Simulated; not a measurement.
# Effective band structure of SrAlSi with a Si vacancy, part 2 of 3

How much of the parent's band structure survives the defect in SrAlSi with a Si vacancy?

DFT, PBEsol, plane-wave PAW, default files, scalar-relativistic.

So far. Step 2 (The host crystal): The run ends at a pressure of -1.34 GPa.

## Step 4: Effective bands

The supercell folds the bands of 8 small cells together. Projecting each state on the small cell's wave vectors undoes that and gives the initial-state part of what angle-resolved photoemission maps, without matrix elements.

input.yaml reads:

```yaml
crystal:
  lattice:
    - [0.0, -7.3608352582, -4.77949609]
    - [0.0, -7.3608352582, 4.77949609]
    - [-8.4995604356, 0.0, -4.77949609]
  atoms:
    - { symbol: Sr, position: [0.8755183045, 0.6227742464, 0.748468399] }
    - { symbol: Sr, position: [0.6239867035, 0.8743058474, 0.251531601] }
    - { symbol: Sr, position: [0.7473847272, 0.2473847272, 0.5] }
    - { symbol: Sr, position: [0.2473847272, 0.7473847272, 0.5] }
    - { symbol: Sr, position: [0.3743058474, 0.1239867035, 0.748468399] }
    - { symbol: Sr, position: [0.4992380305, 0.511125424, 0.0] }
    - { symbol: Sr, position: [0.1227742464, 0.3755183045, 0.251531601] }
    - { symbol: Sr, position: [0.011125424, -0.0007619695, 0.0] }
    - { symbol: Si, position: [0.4546639038, 0.7082631854, 0.7535992817] }
    - { symbol: Si, position: [0.2082631854, 0.9546639038, 0.2464007183] }
    - { symbol: Si, position: [0.3393469676, 0.3299624058, 0.4906154382] }
    - { symbol: Si, position: [0.8299624058, 0.8393469676, 0.5093845618] }
    - { symbol: Si, position: [0.9590055422, 0.2065751139, 0.7475695716] }
    - { symbol: Si, position: [0.0842322686, 0.5842322686, 0.0] }
    - { symbol: Si, position: [0.7065751139, 0.4590055422, 0.2524304284] }
    - { symbol: Al, position: [0.6654433416, 0.6681547271, 0.5027113854] }
    - { symbol: Al, position: [0.4276069992, 0.9276069992, 0.0] }
    - { symbol: Al, position: [0.5495684575, 0.2763379079, 0.2267694504] }
    - { symbol: Al, position: [0.037185021, 0.7911369704, 0.2539519494] }
    - { symbol: Al, position: [0.1681547271, 0.1654433416, 0.4972886146] }
    - { symbol: Al, position: [0.2911369704, 0.537185021, 0.7460480506] }
    - { symbol: Al, position: [0.9174658439, 0.4174658439, 0.0] }
    - { symbol: Al, position: [0.7763379079, 0.0495684575, 0.7732305496] }
kpoints:
  mp_grid: { grid: [4, 4, 4] }
scf:
  occupations: { method: fermi_dirac, width: 0.05 }
  n_extra_bands: 29
hamiltonian:
  xc: pbesol
  pseudopotentials: { kind: paw }
output:
  forces: true
  stress: true
  dos:
    projected:
      site_lists:
        Sr: [0, 1, 2, 3, 4, 5, 6, 7]
        Si: [8, 9, 10, 11, 12, 13, 14]
        Al: [15, 16, 17, 18, 19, 20, 21, 22]
    de: 0.05
    e_range: [-30, 12]
    method: { smearing: { sigma: 0.1, scheme: gaussian } }
  eigenstates:
    kpoints:
      - [0.0, 0.0, 0.0]
      - [-0.0625, -0.0625, -0.125]
      - [-0.125, -0.125, -0.25]
      - [-0.1875, -0.1875, -0.375]
      - [-0.25, -0.25, -0.5]
      - [-0.3125, -0.3125, 0.375]
      # [... 36 more points ...]
      - [-0.41666583, -0.41666583, -0.22222167]
      - [-0.499999, -0.499999, -0.166666]
    e_range: [-9.0, 4.0]
    unfold: { supercell_matrix: [[-1, -2, -1], [-1, -2, 1], [-2, 0, -1]] }
```

On the command line:

```console
dft run input.yaml --threads 2 --pin off --max-ram 6144MiB --backend cpu --events-out ev --progress --plain --runs-dir out
```

Numbers of over 12 decimals in the logs are rounded to 6 here.

The program printed:

```text
[...]
Crystal: 23 atoms, lattice volume = 598.047 Å³
Basis set: ecut = 420 eV, 11703 PW (Γ), exchange–correlation on 120×120×144 points (8 copies of the dense FFT grid, shifted against one another)
Bands: 95, of which v1, the nominal top of the filled ones, is band 66 counted from 1 (65 counted from 0)
Symmetry: 4 space group operations
[...]
k-points: 18 of 64 (time reversal used)
[...]
SCF iter   1: F=—  HF=-36492.442763 eV  |F-HF|=—  |Δ(HF+E_count)|=         —  Δρ=3.57e-3  dr2=1.88e-1  ethr=1.77e-3  ⟨swp⟩=11.7  Hψ=11165  notcnv=0  defer=152
[...]
SCF iter   7: F=-36492.384387 eV  HF=-36492.384387 eV  |F-HF|=5.01e-8  |Δ(HF+E_count)|=   1.81e-7  Δρ=2.10e-6  dr2=9.38e-8  ethr=7.58e-11  ⟨swp⟩=16.3  Hψ=12664  notcnv=0
SCF 1 converged in 7 iterations: F = -36492.384387 eV  dr2 = 9.38e-8
[...]
SCF converged after 7 iterations
Free energy (F): -36492.384387 eV
[...]
Internal energy: -36492.291514 eV  (E = F + TS)
E sigma→0 (E₀):  -36492.337951 eV
Entropy (-TS):   -0.092872 eV (-4.038 meV/atom)
Fermi energy:    6.745769 eV
[...]
--- Forces (eV/Å), atoms counted from 1 ---
  atom   1  Sr     0.01756110    -0.00828842    -0.01297165
  atom   2  Sr    -0.01756110    -0.00828842    -0.01297165
  atom   3  Sr     0.00000000     0.01086438     0.00000000
  atom   4  Sr    -0.00000000     0.01086438     0.00000000
  atom   5  Sr     0.01756110    -0.00828842     0.01297165
  atom   6  Sr    -0.00000000     0.00480488     0.01009066
  atom   7  Sr    -0.01756110    -0.00828842     0.01297165
  atom   8  Sr     0.00000000     0.00480488    -0.01009066
  atom   9  Si     0.00981204    -0.01096715     0.00000000
  atom  10  Si    -0.00981204    -0.01096715     0.00000000
  atom  11  Si    -0.00288085     0.01582583     0.00000000
  atom  12  Si     0.00288085     0.01582583     0.00000000
  atom  13  Si    -0.01173701     0.00820205     0.00000000
  atom  14  Si    -0.00000000    -0.01767830     0.00000000
  atom  15  Si     0.01173701     0.00820205     0.00000000
  atom  16  Al    -0.00476560    -0.00704083     0.00000000
  atom  17  Al    -0.00000000    -0.00416998     0.00000000
  atom  18  Al     0.02669337     0.01160591     0.00000000
  atom  19  Al    -0.00568042    -0.01271891     0.00000000
  atom  20  Al     0.00476560    -0.00704083     0.00000000
  atom  21  Al     0.00568042    -0.01271891     0.00000000
  atom  22  Al     0.00000000     0.01386427     0.00000000
  atom  23  Al    -0.02669337     0.01160591     0.00000000
  max |Σ_I F_I| component: 1.47e-5 eV/Å
--- Stress (GPa, compression-positive) ---
       -1.151822      -0.000000      -0.000000
       -0.000000      -0.614248      -0.000000
       -0.000000      -0.000000      -2.105589
  P = ⅓ Tr σ = -1.2906 GPa (-12.906 kbar)
--- Band table (eV; the first three rows and the last of 18) ---
  k-point 0: bands = [... 62 lower, 6.3290, 6.5912, 6.6684, 6.7136, 6.7230, 6.7470, 6.8232, 7.2648, ... 25 higher]
  k-point 1: bands = [... 62 lower, 6.1211, 6.1566, 6.4733, 6.7257, 6.7649, 6.9723, 7.1814, 7.4755, ... 25 higher]
  k-point 2: bands = [... 62 lower, 5.7536, 6.3200, 6.3502, 6.7524, 7.0793, 7.1194, 7.1263, 7.2622, ... 25 higher]
  k-point 17: bands = [... 62 lower, 6.1287, 6.3002, 6.6833, 6.8800, 7.0605, 7.4319, 7.4473, 7.7973, ... 25 higher]
```

Elapsed: 4.8 min, on 2 threads of Arm Neoverse V2, shared host; peak memory 2 GiB; 9.6 min of CPU time.

Numbers from this step:

| Property | Result |
| --- | --- |
| pressure | -1.291 GPa |
| zero of energy | Fermi level |
| share of occupied states in no projected shell | 0.0214 of the occupied states in the window |
| DOS at the Fermi level | 11.21 states/eV/cell |

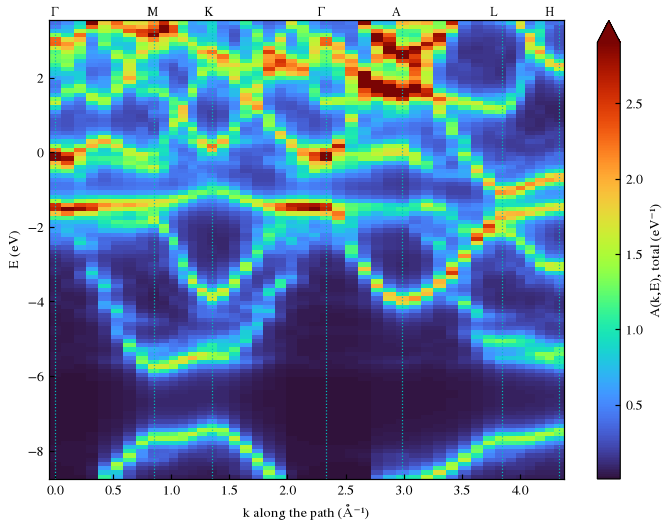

A(k,E), total over k along the path and E. Zero: Fermi level.

Peaks of A(k,E) at the labelled points: for each region the eleven nearest the zero at most, each over 6 % of that point's highest, less those above the energy where the solved bands run out; weight and spread sum the levels within three half widths or 0.3 eV, so near peaks share levels. Peaks of the spectral function, the first 40 of 53 rows:

```
point  weight on  E (eV)  A (1/eV)  weight near the peak  rms spread of levels (eV)
    Γ      total   -2.08     0.593                 0.607                      0.307
    Γ      total   -1.48     2.837                 1.564                       0.09
    Γ      total   -0.12     3.095                 2.095                      0.162
    Γ      total    1.34     1.671                 0.748                      0.049
    Γ      total    2.52     1.301                 1.393                      0.295
    Γ      total    2.96     2.407                 1.573                      0.175
    M      total   -4.54      0.23                 0.078                          0
    M      total   -3.04     0.178                 0.101                      0.241
    M      total   -1.82     1.637                 1.108                      0.191
    M      total   -1.36     1.826                 1.249                        0.2
    M      total   -0.42     1.652                 1.165                      0.193
    M      total   -0.06     1.336                 1.326                      0.251
    M      total    1.08      0.45                 0.143                      0.087
    M      total    1.66      1.25                 0.808                      0.216
    M      total     2.1     0.943                 0.863                      0.263
    M      total    2.82     1.738                 1.662                      0.193
    M      total    3.14     2.894                 2.388                      0.227
    K      total   -7.42     1.441                 0.757                      0.095
    K      total   -5.46     1.531                 1.014                      0.153
    K      total   -5.18     1.063                 1.034                      0.161
    K      total   -3.88     1.781                 0.889                      0.062
    K      total   -1.02     1.255                  0.77                       0.18
    K      total    0.14      2.34                 1.206                       0.11
    K      total    1.82     0.574                 0.679                      0.263
    K      total     2.2      1.35                 0.985                       0.24
    K      total    2.68      2.23                 1.306                      0.131
    K      total    3.32     0.916                 0.523                      0.217
    A      total   -3.96     2.103                 0.999                      0.028
    A      total   -1.54     1.079                 0.647                      0.133
    A      total   -0.02     1.745                 1.103                      0.112
    A      total    1.56      4.27                 2.478                      0.149
    A      total    2.64     4.098                  2.44                      0.169
    A      total    3.44     2.027                 1.095                      0.178
    L      total    -7.7     1.436                 0.723                      0.049
    L      total   -5.52     0.795                 0.508                      0.192
    L      total   -5.06     1.293                 0.615                      0.045
    L      total   -4.42     0.369                 0.125                          0
    L      total   -2.08     1.621                 1.555                        0.2
    L      total   -1.72     2.109                 1.651                      0.211
    L      total   -1.04     2.177                 1.037                      0.064
```

The DOS has structure finer than the step of the table below, so its rows give means over 2.5 eV, whole bins alone (the curve runs from -19.2 to 3.23 eV). Peaks (eV: height): total -17.27: 192, -1.48: 26.4; Si 3p -5.58: 4.53, -1.48: 15.4, -0.28: 3.13; Al 3p -2.08: 5.71, -1.48: 8.63, -0.57: 7.84, 0.12: 5.30; Al 3s -8.18: 1.91, -5.58: 4.74, -0.47: 1.55, 1.82: 1.59; Si 3s -8.18: 5.59, -7.78: 8.00, 1.82: 1.24.

* holds the states left over by the projection beside any projected weight of its own. The DOS by E, zero at the Fermi level; means over each step; 7 of 9 lines; values in states/eV/cell:

```
E (eV)  total   Si 3p   Al 3p   Al 3s   Si 3s   Sr 4d*   Sr 5s
 -17.5   19.2   0.109   0.202  0.0330  0.0154        0  0.0266
 -15.0      0       0       0       0       0        0       0
 -12.5      0       0       0       0       0        0       0
 -10.0  0.951  0.0202  0.0677   0.247   0.437  0.00209   0.161
  -7.5   4.65   0.154    1.05   0.672    2.49   0.0187   0.193
  -5.0   4.92    2.03   0.561    1.74   0.319   0.0483   0.183
  -2.5   12.3    6.39    3.98   0.525   0.255    0.339   0.637
   0.0   9.32    1.94    3.80   0.692   0.300     2.01   0.527
```

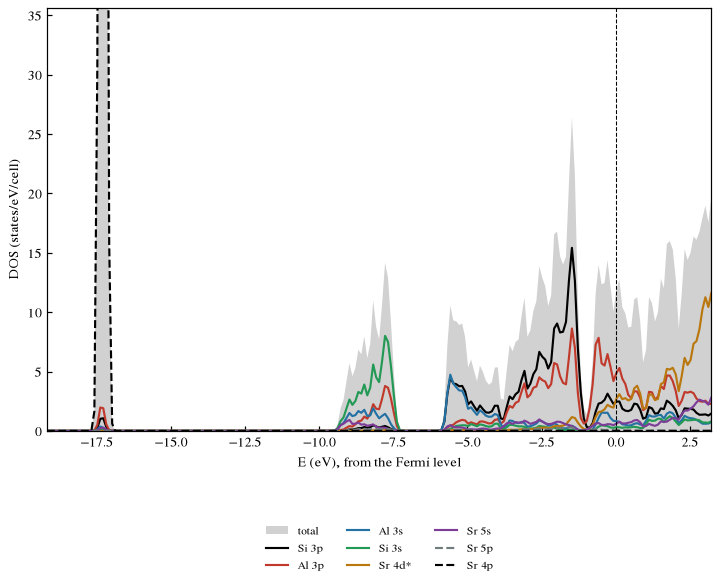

DOS against E. The peaks of deep states run off the scale.

Simulated valence spectra by photon energy, shown to 13 eV, since a deeper line would dwarf them at some energies; the 100 % can be that line's tail at the edge; this run's widths, added to any smearing of the DOS itself: Gaussian 0.35 eV, Lorentzian 0.05 eV. Table of intensity by binding energy, zero at the Fermi level; values in % of the maximum within 13 eV:

```
binding energy (eV)  21.2 eV  150 eV  1486.7 eV  5950 eV
                  0     54.5    26.2       19.8     12.2
                  2     47.9    74.9       36.2     20.6
                  4     12.7    23.9       22.2     19.2
                  6     2.23    4.30       4.49     3.97
                  8     21.6    56.5       88.3     88.9
                 10    0.144   0.399      0.848    0.886
                 12        -   0.193      0.721    0.759
```

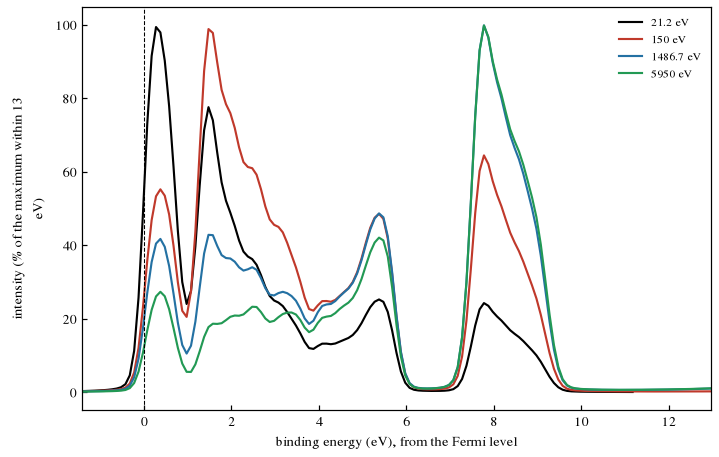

Intensity against binding energy.

Maxima picked by a test of local sharpness, so broad peaks and shoulders can be missing; peaks within 0.45 eV of a curve's cut are left out. Valence peaks, by row:

```
photon energy (eV)  binding energy (eV)  height (% of the maximum within 13 eV)  main shell  its share (%)
              21.2                  7.8                                   24.31       Si 3s          57.88
              21.2                  5.4                                   25.26       Si 3p          39.75
              21.2                  1.5                                   77.79      Sr 4d*          49.41
              21.2                  0.3                                     100      Sr 4d*          81.64
               150                 17.3                                   841.8       Sr 4p          98.94
               150                  7.8                                   64.51       Si 3s          71.39
               150                  5.4                                   48.56       Si 3p          49.45
               150                  1.5                                     100       Si 3p          72.52
               150                 0.35                                   55.22       Al 3p          35.43
              1487                 17.3                                    4442       Sr 4p          99.87
              1487                  7.8                                     100       Si 3s          84.19
              1487                  5.4                                   48.76       Al 3s          66.78
              1487                 3.15                                   27.32       Si 3p          33.89
              1487                  2.5                                   34.03       Si 3p          40.29
              1487                  1.5                                    43.4       Si 3p          60.17
              1487                 0.35                                   41.83       Al 3s          27.72
              5950                 17.3                                    4727       Sr 4p           99.9
              5950                  7.8                                     100       Si 3s          86.36
              5950                  5.4                                   42.19       Al 3s          74.29
              5950                 3.35                                   21.73       Al 3s          29.19
              5950                  2.5                                   23.41       Sr 5s          28.71
              5950                  0.4                                   27.32       Al 3s          40.65
```

(Part 2 of 3 ends here.)

[Logs are printed without paths, hosts, clocks, repeated set-up lines and the standing remarks that a program may print on its own settings, such as how far it seeks lower states.]

[Hosts, paths, dates, database ids (printed as entryN), source tags and the programs' standing remarks are cut or masked in the printed files.]

[Maps of the electrostatic potential energy from the program leave out the sawtooth potential of an applied field or a dipole correction, so their vacuum need not be flat; work functions include it.]
